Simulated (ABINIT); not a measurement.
# Beyond one shot: MgO (P6_3/mmc)

Wanted: G0W0 and self-consistent gaps of MgO (P6_3/mmc), with the cost of the cycles.

Calculated with ABINIT 10.8.3; LDA and many-body steps on it, plane waves.

**1. The structure**

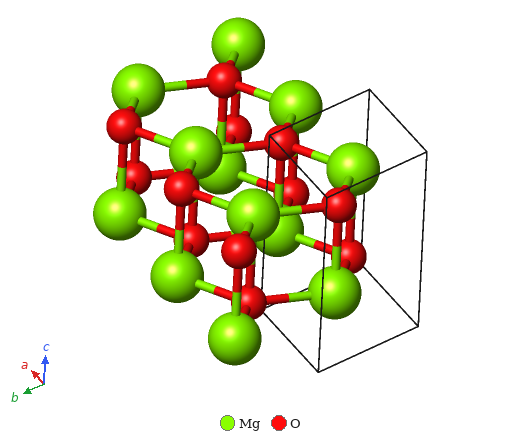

The cell as given, from a free direction (magnesium green, oxygen red). 3×2×1 cells are drawn.

The cell and positions are those that the Materials Project relaxed with its own functionals (PBE, PBE+U or r2SCAN), kept fixed. This is not the form that MgO usually takes at ambient conditions.

**2. Empty states on the mesh, 3×3×4 mesh, 49 bands**

This step: ABINIT 10.8.3; DFT, LDA, plane waves, norm-conserving pseudopotentials.

The sums over transitions need many empty states on a uniform mesh; this step solves for them.

run.abi

```
acell 3*1.0 Angstrom
rprim 
  3.486377862706 0.000000000024 0.000000000000
  -1.743188931373 3.019291796283 0.000000000000
  0.000000000000 0.000000000000 4.178041220000
ntypat 2
znucl 12 8
natom 4
typat 1 1 2 2
xred 
  0.666666666667 0.333333333333 0.750000000000
  0.333333333333 0.666666666667 0.250000000000
  0.666666666667 0.333333333333 0.250000000000
  0.333333333333 0.666666666667 0.750000000000
pp_dirpath "pseudos"
pseudos "Mg.upf, O.upf"
ecut 38
ngkpt 3 3 4
nshiftk 1
shiftk 0 0 0
kptopt 1
chksymbreak 0
iscf -2
irdden 1
istwfk *1
nband 49
nbdbuf 4
tolwfr 1e-09
nstep 60
prtvol 0
indata_prefix "in"
outdata_prefix "out"
tmpdata_prefix "tmp"
```

The run is started by

```console
$ OMP_NUM_THREADS=1 mpirun -n 4 abinit run.abi > log
```

Numbers of over 12 decimals in the logs are rounded to 6 here.

The log of the run:

```text
.Version 10.8.3 of ABINIT. v10.8.2 released Aug 2026.

 Symmetries : space group P6_3/m m c (#194); Bravais hP (primitive hexag.)
[... echo of the input left out ...]
== DATASET  1 ==================================================================
-   mpi_nproc: 4, omp_nthreads: 1 (-1 if OMP is not activated)

--- !DatasetInfo
iteration_state: {dtset: 1, }
dimensions: {natom: 4, nkpt: 9, mband: 49, nsppol: 1, nspinor: 1, nspden: 1, mpw: 3333, }
cutoff_energies: {ecut:  38.0, pawecutdg:  -1.0, }
[...]
1.02659    1.10891    1.12018    1.12018    1.32881    1.46208    1.46208    1.47682
   1.48008    1.48008    1.62583    1.64532    1.64532    1.67076    1.67076    1.67775
   1.71767
 prteigrs : prtvol=0 or 1, do not print more k-points.

== END DATASET(S) ==============================================================
================================================================================

 -outvars: echo values of variables after computation  --------
            nband          49
             nkpt           9
          spgroup         194
 [... the other variables as echoed above ...]

 Calculation completed.
```

Run time: 10 s. Hardware: 4 MPI ranks of Arm Neoverse V1, shared host; peak memory 0.27 GiB; 41 s of CPU time.

Numbers from this step:

```yaml
gap: 3.366 eV
k_of_the_valence_top: 0, 0, 0
k_of_the_conduction_bottom: 0, 0, 0
least_direct_gap: 3.366 eV
k_points_computed: 9
lowest_point_of_the_top_converged_band_above_the_valence_top: 36.07 eV
```

On this mesh the gap is 3.366 eV.

The density comes from a self-consistent run that is not shown.

**3. Screening, 3×3×4 mesh, 45 bands, screening to 106.1 eV**

The RPA dielectric matrix is built and inverted for each q.

This step: RPA screening on LDA, plane waves, norm-conserving pseudopotentials.

Changes to run.abi since step 2:

```diff
@@ -22,10 +22,11 @@
 chksymbreak 0
-iscf -2
-irdden 1
 istwfk *1
-nband 49
-nbdbuf 4
-tolwfr 1e-09
-nstep 60
-prtvol 0
+occopt 1
+irdwfk 1
+optdriver 3
+nband 45
+ecuteps 3.9
+inclvkb 2
+awtr 1
+symchi 1
 indata_prefix "in"
```

The log of the run:

```text
.Version 10.8.3 of ABINIT. v10.8.2 released Aug 2026.

 Symmetries : space group P6_3/m m c (#194); Bravais hP (primitive hexag.)
[... echo of the input left out ...]
== DATASET  1 ==================================================================
-   mpi_nproc: 4, omp_nthreads: 1 (-1 if OMP is not activated)

--- !DatasetInfo
iteration_state: {dtset: 1, }
dimensions: {natom: 4, nkpt: 9, mband: 45, nsppol: 1, nspinor: 1, nspden: 1, mpw: 3333, }
cutoff_energies: {ecut:  38.0, pawecutdg:  -1.0, }
electrons: {nelect:   3.20000000E+01, charge:   0.00000000E+00, occopt:   1.00000000E+00, tsmear:   1.00000000E-02, }

 SCREENING: Calculation of the susceptibility and dielectric matrices

 Based on a program developped by R.W. Godby, V. Olevano, G. Onida, and L. Reining.
 Incorporated in ABINIT by V. Olevano, G.-M. Rignanese, and M. Torrent.
.Using double precision arithmetic ; gwpc =  8

[... cell and pseudopotentials left out ...]
--------------------------------------------------------------------------------

 ==== K-mesh for the wavefunctions ====
 Number of points in the irreducible wedge :     9
[... list of points left out ...]
 Together with 24 symmetry operations and time-reversal symmetry
 yields    36 points in the full Brillouin Zone.

 ==== Q-mesh for the screening function ====
 Number of points in the irreducible wedge :     9
[... list of points left out ...]
 Together with 24 symmetry operations and time-reversal symmetry
 yields    36 points in the full Brillouin Zone.

 setmesh: FFT mesh size selected  =    24x   24x   30
          total number of points  =        17280

 vcoul_init : cutoff-mode = AUXILIARY_FUNCTION
 q-points for optical limit:   1
     1)      0.000010    0.000020    0.000030

- screening: taking advantage of time-reversal symmetry
- Maximum band index for partially occupied states nbvw = 16
- Remaining bands to be divided among processors   nbcw = 29
- Number of bands treated by each node ~7

 Number of electrons calculated from density =   32.0000; Expected =   32.0000
 average of density, n =  0.107820
 r_s =    1.3034
 omega_plasma =   31.6742 [eV]

 calculating chi0 at frequencies [eV] :
  1    0.000000E+00    0.000000E+00
  2    0.000000E+00    3.167424E+01

--------------------------------------------------------------------------------
  q-point number  1        q = ( 0.000000, 0.000000, 0.000000) [r.l.u.]
--------------------------------------------------------------------------------
[... chi0 elements left out ...]
 For q-point:  0.000010 0.000020 0.000030
  dielectric constant =   2.9814
  dielectric constant without local fields =   3.1878

  Average fulfillment of the sum rule on Im[epsilon] for q-point    1 :     26.77  [%]
[... wings left out ...]
  q-point number  2        q = ( 0.333333, 0.000000, 0.000000) [r.l.u.]
--------------------------------------------------------------------------------
[... chi0 elements left out ...]
  Average fulfillment of the sum rule on Im[epsilon] for q-point    2 :     36.00  [%]

 [... 7 further q-points ...]
```

Run time: 9.1 s. Hardware: 4 MPI ranks; peak memory 0.58 GiB; 36 s of CPU time.

Numbers from this step:

```
ε∞ with local fields, on this mesh, along the program's q direction : 2.981
the same without local fields                                       : 3.188
plasma frequency                                                    : 31.67 eV
plane waves in the screening matrix                                 : 109
```

Local fields lower ε∞ by 6 %. On a Γ-centred mesh this coarse the value itself is usually too large, while a short band sum pulls it down.

**4. G0W0**

The self-energy is evaluated for the states that the input lists, and the levels follow from it, in one-shot runs by the linearised quasiparticle equation.

This step: G0W0 on LDA, plane waves, norm-conserving pseudopotentials.

Changes to run.abi since step 3:

```diff
@@ -25,8 +25,15 @@
 irdwfk 1
-optdriver 3
+optdriver 4
 nband 45
+gwcalctyp 0
+ecutsigx 38
+symsigma 1
+nkptgw 1
+kptgw 
+  0.0000000000 0.0000000000 0.0000000000
+bdgw 
+  14 18
 ecuteps 3.9
-inclvkb 2
-awtr 1
-symchi 1
+irdscr 1
+ppmodel 1
 indata_prefix "in"
```

The log of the run:

```text
.Version 10.8.3 of ABINIT. v10.8.2 released Aug 2026.

 Symmetries : space group P6_3/m m c (#194); Bravais hP (primitive hexag.)
[... echo of the input left out ...]
== DATASET  1 ==================================================================
-   mpi_nproc: 4, omp_nthreads: 1 (-1 if OMP is not activated)

--- !DatasetInfo
iteration_state: {dtset: 1, }
dimensions: {natom: 4, nkpt: 9, mband: 45, nsppol: 1, nspinor: 1, nspden: 1, mpw: 3333, }
cutoff_energies: {ecut:  38.0, pawecutdg:  -1.0, }
electrons: {nelect:   3.20000000E+01, charge:   0.00000000E+00, occopt:   1.00000000E+00, tsmear:   1.00000000E-02, }

 SIGMA: Calculation of the GW corrections

 Based on a program developped by R.W. Godby, V. Olevano, G. Onida, and L. Reining.
 Incorporated in ABINIT by V. Olevano, G.-M. Rignanese, and M. Torrent.
.Using double precision arithmetic ; gwpc =  8

[... cell and pseudopotentials left out ...]
--------------------------------------------------------------------------------

 ==== K-mesh for the wavefunctions ====
 Number of points in the irreducible wedge :     9
[... list of points left out ...]
 Together with 24 symmetry operations and time-reversal symmetry
 yields    36 points in the full Brillouin Zone.

 ==== Q-mesh for screening function ====
 Number of points in the irreducible wedge :     9
[... list of points left out ...]
 Together with 24 symmetry operations and time-reversal symmetry
 yields    36 points in the full Brillouin Zone.

 vcoul_init : cutoff-mode = AUXILIARY_FUNCTION
 q-points for optical limit:   1
     1)      0.000010    0.000020    0.000030
 setmesh: FFT mesh size selected  =    36x   36x   48
          total number of points  =        62208

 Number of electrons calculated from density =   32.0000; Expected =   32.0000
 average of density, n =  0.107820
 r_s =    1.3034
 omega_plasma =   31.6742 [eV]

 === KS Band Gaps ===
  >>>> For spin  1
   Minimum direct gap =   3.3664 [eV], located at k-point      :   0.0000  0.0000  0.0000
   Fundamental gap    =   3.3664 [eV], Top of valence bands at :   0.0000  0.0000  0.0000
                                       Bottom of conduction at :   0.0000  0.0000  0.0000
 SIGMA fundamental parameters:
 PLASMON POLE MODEL  1
 number of plane-waves for SigmaX                 3327
 number of plane-waves for SigmaC and W            109
 number of plane-waves for wavefunctions          3327
 number of bands                                    45
 number of independent spin polarizations            1
 number of spinorial components                      1
 number of k-points in IBZ                           9
 number of q-points in IBZ                           9
 number of symmetry operations                      24
 number of k-points in BZ                           36
 number of q-points in BZ                           36
 number of frequencies for dSigma/dE                 9
 frequency step for dSigma/dE [eV]                0.25
 number of omega for Sigma on real axis              0
 max omega for Sigma on real axis  [eV]           0.00
 zcut for avoiding poles [eV]                     0.10

 EPSILON^-1 parameters (SCR file):
 dimension of the eps^-1 matrix on file            109
 dimension of the eps^-1 matrix used               109
 number of plane-waves for wavefunctions          3327
 number of bands                                    45
 number of q-points in IBZ                           9
 number of frequencies                               2
 number of real frequencies                          1
 number of imag frequencies                          1

 matrix elements of self-energy operator (all in [eV])

 Perturbative Calculation

--- !SelfEnergy_ee
iteration_state: {dtset: 1, }
kpoint     : [   0.000,    0.000,    0.000, ]
spin       : 1
KS_gap     :    3.366
QP_gap     :    5.530
Delta_QP_KS:    2.163
data: !SigmaeeData |
     Band     E0 <VxcDFT>   SigX SigC(E0)      Z dSigC/dE  Sig(E)    E-E0       E
       14   2.123 -18.920 -24.451   4.477   0.800  -0.249 -19.763  -0.843   1.280
       15   2.123 -18.920 -24.451   4.477   0.800  -0.249 -19.763  -0.843   1.280
       16   2.920 -19.927 -25.206   4.413   0.804  -0.244 -20.623  -0.696   2.224
       17   6.286 -11.373  -6.894  -2.773   0.859  -0.164  -9.907   1.467   7.753
       18  12.186 -10.863  -5.032  -3.418   0.865  -0.156  -8.776   2.086  14.273

== END DATASET(S) ==============================================================
================================================================================

 -outvars: echo values of variables after computation  --------
           etotal      0.0000000000E+00
            nband          45
             nkpt           9
          spgroup         194
 [... the other variables as echoed above ...]

 Calculation completed.
```

It took 2.7 s on 4 MPI ranks; peak memory 0.15 GiB.

This step gave:

* G0W0 gap on the points computed: 5.529 eV
* starting gap on the mesh: 3.366 eV
* k of the valence top: 0, 0, 0
* k of the conduction bottom: 0, 0, 0
* Z at the valence top: 0.804
* Z at the conduction bottom: 0.859
* least direct G0W0 gap on the computed points: 5.529 eV

The gap on the mesh goes from 3.37 eV to 5.53 eV, a correction of +2.16 eV.

**5. evGW0, cycle 1**

This step: evGW0 on LDA, plane waves, norm-conserving pseudopotentials.

Changes to run.abi since step 4:

```diff
@@ -27,10 +27,26 @@
 nband 45
-gwcalctyp 0
+gwcalctyp 10
 ecutsigx 38
 symsigma 1
-nkptgw 1
+nkptgw 9
 kptgw 
   0.0000000000 0.0000000000 0.0000000000
+  0.3333333333 0.0000000000 0.0000000000
+  0.3333333333 0.3333333333 0.0000000000
+  0.0000000000 0.0000000000 0.2500000000
+  0.3333333333 0.0000000000 0.2500000000
+  0.3333333333 0.3333333333 0.2500000000
+  0.0000000000 0.0000000000 0.5000000000
+  0.3333333333 0.0000000000 0.5000000000
+  0.3333333333 0.3333333333 0.5000000000
 bdgw 
-  14 18
+  11 32
+  11 32
+  11 32
+  11 32
+  11 32
+  11 32
+  11 32
+  11 32
+  11 32
 ecuteps 3.9
```

The log of the run:

```text
.Version 10.8.3 of ABINIT. v10.8.2 released Aug 2026.

 Symmetries : space group P6_3/m m c (#194); Bravais hP (primitive hexag.)
[... echo of the input left out ...]
== DATASET  1 ==================================================================
-   mpi_nproc: 4, omp_nthreads: 1 (-1 if OMP is not activated)

--- !DatasetInfo
iteration_state: {dtset: 1, }
dimensions: {natom: 4, nkpt: 9, mband: 45, nsppol: 1, nspinor: 1, nspden: 1, mpw: 3333, }
cutoff_energies: {ecut:  38.0, pawecutdg:  -1.0, }
electrons: {nelect:   3.20000000E+01, charge:   0.00000000E+00, occopt:   1.00000000E+00, tsmear:   1.00000000E-02, }

 SIGMA: Calculation of the GW corrections

 Based on a program developped by R.W. Godby, V. Olevano, G. Onida, and L. Reining.
 Incorporated in ABINIT by V. Olevano, G.-M. Rignanese, and M. Torrent.
.Using double precision arithmetic ; gwpc =  8

[... cell and pseudopotentials left out ...]
--------------------------------------------------------------------------------

 ==== K-mesh for the wavefunctions ====
 Number of points in the irreducible wedge :     9
[... list of points left out ...]
 Together with 24 symmetry operations and time-reversal symmetry
 yields    36 points in the full Brillouin Zone.

 ==== Q-mesh for screening function ====
 Number of points in the irreducible wedge :     9
[... list of points left out ...]
 Together with 24 symmetry operations and time-reversal symmetry
 yields    36 points in the full Brillouin Zone.

 vcoul_init : cutoff-mode = AUXILIARY_FUNCTION
 q-points for optical limit:   1
     1)      0.000010    0.000020    0.000030
 setmesh: FFT mesh size selected  =    36x   36x   48
          total number of points  =        62208

 Number of electrons calculated from density =   32.0000; Expected =   32.0000
[...]
spin       : 1
KS_gap     :    7.883
QP_gap     :   10.556
Delta_QP_KS:    2.673
data: !SigmaeeData |
     Band     E_DFT   <VxcDFT>   E(N-1)  <Hhartree>   SigX  SigC[E(N-1)]    Z     dSigC/dE  Sig[E(N)]  DeltaE  E(N)_pert E(N)_diago
[...]
--- !SelfEnergy_ee
iteration_state: {dtset: 1, }
kpoint     : [   0.333,    0.333,    0.500, ]
spin       : 1
KS_gap     :    8.382
QP_gap     :   11.055
Delta_QP_KS:    2.672
data: !SigmaeeData |
     Band     E_DFT   <VxcDFT>   E(N-1)  <Hhartree>   SigX  SigC[E(N-1)]    Z     dSigC/dE  Sig[E(N)]  DeltaE  E(N)_pert E(N)_diago
[...]
31    28.932   -11.789    28.932    40.721    -3.987    -4.549     0.782    -0.278    -9.244     2.545    31.477    32.185
       32    28.932   -11.789    28.932    40.721    -3.987    -4.549     0.782    -0.278    -9.244     2.545    31.477    32.185

 New Fermi energy :        1.846166E-01 Ha ,    5.023675E+00 eV

 === QP Band Gaps ===
  >>>> For spin  1
   Minimum direct gap =   5.9391 [eV], located at k-point      :   0.0000  0.0000  0.0000
   Fundamental gap    =   5.9391 [eV], Top of valence bands at :   0.0000  0.0000  0.0000
                                       Bottom of conduction at :   0.0000  0.0000  0.0000

 writing QP data on file : out_QPS

 Convergence of QP corrections
 >>>>> For spin  1 <<<<<
.  kptgw no:  1; Maximum DeltaE = (   2.752   0.001) for band index: 22
.  kptgw no:  2; Maximum DeltaE = (   2.517  -0.000) for band index: 20
.  kptgw no:  3; Maximum DeltaE = (   2.663   0.000) for band index: 22
[...]
.  kptgw no:  8; Maximum DeltaE = (  -0.944  -0.000) for band index: 13
.  kptgw no:  9; Maximum DeltaE = (  -1.218  -0.000) for band index: 11

== END DATASET(S) ==============================================================
================================================================================

 -outvars: echo values of variables after computation  --------
           etotal      0.0000000000E+00
            nband          45
             nkpt           9
          spgroup         194
 [... the other variables as echoed above ...]

 Calculation completed.
```

Wall time 41 s (4 MPI ranks); peak memory 1.3 GiB.

Numbers from this step:

```yaml
quasiparticle_gap_on_the_mesh: 5.939 eV
gap_of_the_density_functional_on_the_mesh: 3.366 eV
k_of_the_valence_top: 0, 0, 0
k_of_the_conduction_bottom: 0, 0, 0
z_at_the_valence_top: 0.804
z_at_the_conduction_bottom: 0.859
least_direct_quasiparticle_gap_on_the_computed_points: 5.939 eV
```

Against G0W0 in ABINIT (3×3×4 mesh, 45 bands, screening to 106.1 eV, Godby-Needs plasmon pole), the gap moves by +0.410 eV. This first cycle still uses the starting levels; it takes the full correction, at all points of the mesh, and its linearised value is 5.529 eV.

**6. evGW0, cycle 2**

The corrected levels of the last cycle go back in.

Changes to run.abi since step 5:

```diff
@@ -54,2 +54,3 @@
 ppmodel 1
+irdqps 1
 indata_prefix "in"
```

The log of the run:

```text
.Version 10.8.3 of ABINIT. v10.8.2 released Aug 2026.

 Symmetries : space group P6_3/m m c (#194); Bravais hP (primitive hexag.)
[... echo of the input left out ...]
== DATASET  1 ==================================================================
-   mpi_nproc: 4, omp_nthreads: 1 (-1 if OMP is not activated)

--- !DatasetInfo
iteration_state: {dtset: 1, }
dimensions: {natom: 4, nkpt: 9, mband: 45, nsppol: 1, nspinor: 1, nspden: 1, mpw: 3333, }
cutoff_energies: {ecut:  38.0, pawecutdg:  -1.0, }
[...]
.  kptgw no:  3; Maximum DeltaE = (  -0.102   0.000) for band index: 22
[...]
.  kptgw no:  8; Maximum DeltaE = (  -0.066  -0.000) for band index: 21
.  kptgw no:  9; Maximum DeltaE = (   0.116  -0.000) for band index: 11

== END DATASET(S) ==============================================================
================================================================================

 -outvars: echo values of variables after computation  --------
           etotal      0.0000000000E+00
            nband          45
             nkpt           9
          spgroup         194
 [... the other variables as echoed above ...]

 Calculation completed.
```

Elapsed: 41 s, on 4 MPI ranks; peak memory 1.3 GiB.

Numbers from this step:

- quasiparticle gap on the mesh: 5.881 eV
- gap of the density functional on the mesh: 3.366 eV
- k of the valence top: 0, 0, 0
- k of the conduction bottom: 0, 0, 0
- least direct quasiparticle gap on the computed points: 5.881 eV

Against the cycle before, the gap moves by −0.058 eV.

**7. evGW0, cycle 3**

run.abi is that of step 6.

The log of the run:

```text
.Version 10.8.3 of ABINIT. v10.8.2 released Aug 2026.

 Symmetries : space group P6_3/m m c (#194); Bravais hP (primitive hexag.)
[... echo of the input left out ...]
== DATASET  1 ==================================================================
-   mpi_nproc: 4, omp_nthreads: 1 (-1 if OMP is not activated)

--- !DatasetInfo
iteration_state: {dtset: 1, }
dimensions: {natom: 4, nkpt: 9, mband: 45, nsppol: 1, nspinor: 1, nspden: 1, mpw: 3333, }
cutoff_energies: {ecut:  38.0, pawecutdg:  -1.0, }
[...]
.  kptgw no:  3; Maximum DeltaE = (   0.009  -0.000) for band index: 20
[...]
.  kptgw no:  8; Maximum DeltaE = (   0.001  -0.000) for band index: 21
.  kptgw no:  9; Maximum DeltaE = (   0.020  -0.002) for band index: 21

== END DATASET(S) ==============================================================
================================================================================

 -outvars: echo values of variables after computation  --------
           etotal      0.0000000000E+00
            nband          45
             nkpt           9
          spgroup         194
 [... the other variables as echoed above ...]

 Calculation completed.
```

The job ended after 41 s (4 MPI ranks; peak memory 1.3 GiB).

This step gave:

* quasiparticle gap on the mesh: 5.873 eV
* gap of the density functional on the mesh: 3.366 eV
* k of the valence top: 0, 0, 0
* k of the conduction bottom: 0, 0, 0
* least direct quasiparticle gap on the computed points: 5.873 eV

Against the cycle before, the gap moves by −0.008 eV.

[end of part 1 of 3]

[Paths, hosts, dates, memory and timing lines, banners, echoed tables and standing remarks are left out of the program output.]

[Logs are printed without paths, hosts, clocks, repeated set-up lines and the standing remarks that a program may print on its own settings, such as how far it seeks lower states.]

[Runs of the session that timed out or met a known fault of the program may be left out.]

[Hosts, paths, dates, database ids (printed as entryN), source tags and the programs' standing remarks are cut or masked in the printed files.]

[G0W0 gaps are taken among the corrected bands and points alone; a level outside them can change the order at an edge.]

[Where the unnamed code stands beside ABINIT at settings called matched, ABINIT's density can come from a denser mesh and the files from another edition; pairs whose starting gaps differed by over 0.03 eV were left out, so agreement reads better than it is.]
